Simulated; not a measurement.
# V_O(2) in La₂O₃ by PBEsol and r²SCAN

An O vacancy (V_O(2)) in La₂O₃ (P3̄m1), in a supercell of 90 atoms, run with PBEsol and with r²SCAN, both on PBEsol geometries, the first with 2 × 2 × 2 k-points, the second with 1 × 1 × 1 k-points. Chemical potentials are those of the pure elements in each functional. For O this is the O-rich limit, where the defect costs the most; other conditions shift all charge states alike. Each panel has its own valence edge at zero. The table lists the levels that lie inside the gap in both.

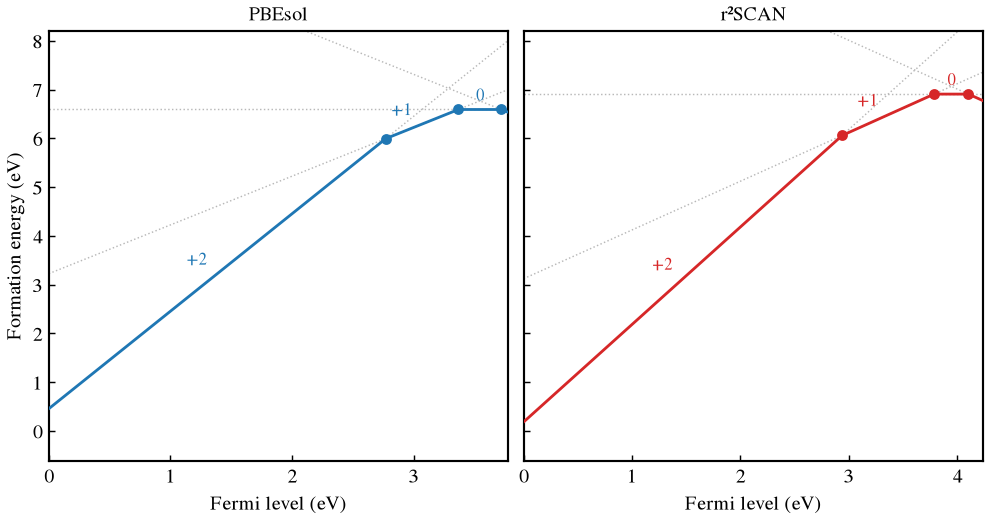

```
level above the valence edge (eV)  PBEsol  r²SCAN
                         ε(+2/+1)    2.77    2.94
                          ε(+1/0)    3.37    3.79
                          ε(0/−1)    3.72    4.10
                              gap    3.77    4.23
```

The gap opens from 3.77 eV in PBEsol to 4.23 eV in r²SCAN. Through the gap the lowest state goes +2 → +1 → 0 → −1 in both. Of the levels inside both gaps, counted from each one's valence edge, ε(+1/0) moves the most, up by 0.42 eV. Under these conditions the neutral defect costs 6.59 eV in PBEsol and 6.91 eV in r²SCAN. The k-points differ too, so differences of a tenth of an eV needn't come from the functional. Charge states from +2 to −1 were run. Levels within about 0.2 eV of a band edge can't be told from shallow ones in a cell of 90 atoms. Dotted lines continue the other charge states.

Values given without a source come from calculations.

Wall times in the study that this comes from, which may hold more runs than are used here, all on 8 threads of Arm Neoverse V2, shared host:

| run | level | formula | atoms | charge | k-mesh | cutoff | runs | wall time |
| --- | --- | --- | --- | --- | --- | --- | --- | --- |
| relaxation of atoms | PBEsol, spin-polarised | La36O53 | 89 | -1 to +1 | 1×1×1 | 420 eV | 3 | 4.1 to 13 min each |
| relaxation of atoms | PBEsol | La36O53 | 89 | 0 to +2 | 1×1×1 | 420 eV | 2 | 2 to 2.5 min each |
| relaxation of atoms | PBEsol | La2O3 | 5 in the unit cell | 0 | 1×1×1 | 420 eV | 1 | 27 s |
| SCF and bands | PBEsol | La2O3 | 5 | 0 | 8×8×5 | 420 eV | 2 | 2.7 to 2.9 s each |
| SCF and fields at the nuclei, from a saved state | PBEsol, spin-polarised | La36O53 | 89 | -1 to +1 | 2×2×2 | 420 eV | 3 | 5.9 to 10 min each |
| SCF, from a saved state | PBEsol | La36O53 | 89 | 0 to +2 | 2×2×2 | 420 eV | 5 | 2.4 to 3.1 min each |
| SCF | PBEsol | La2O3 | 90 | 0 | 2×2×2 | 420 eV | 1 | 70 s |
| place-levels (post-processing) | PBEsol | La36O53 | 89 | 0 | – | – | 1 | 0.6 s |
| SCF and fields at the nuclei | r2SCAN, spin-polarised | La36O53 | 89 | -1 to +1 | 1×1×1 | 500 eV | 3 | 3 to 3.3 min each |
| SCF | r2SCAN | La36O53 | 89 | 0 to +2 | 1×1×1 | 500 eV | 2 | 75 to 92 s each |
| SCF and bands | r2SCAN | La2O3 | 5 | 0 | 3×3×2 | 500 eV | 1 | 12 s |
| place-levels (post-processing) | r2SCAN | La36O53 | 89 | 0 | – | – | 1 | 0.33 s |

Each time is that of one step. Some steps read the files of earlier runs, which need not all be listed here.
